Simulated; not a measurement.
# Atoms in AlH₃

AlH₃, cubic, space group Fd3̄m (No. 227), with a = 9.021 Å. The picture shows the structure after relaxing cell and atoms with PBEsol.

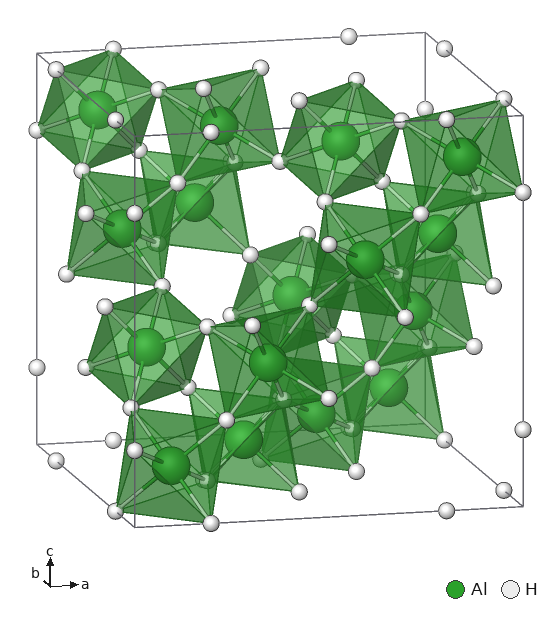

The Al atoms sit inside the shaded polyhedra. The frame is the conventional cell.

Each Al has six H neighbours, 1.72 Å away, at the corners of an octahedron. The AlH₆ octahedra share corners with one another. Each H is bound to two Al. The bonds link all atoms into one three-dimensional net.

The conventional cell holds 16 formula units in 734.1 Å³, which makes a density of 1.09 g/cm³. Whether AlH₃ takes this structure at room conditions isn't tested here.

Measured cost: 2.8 s on 4 threads of Arm Neoverse V2, shared host (cell relaxation, PBEsol, AlH3, 16 atoms, k-mesh 6×6×6, cutoff 420 eV).
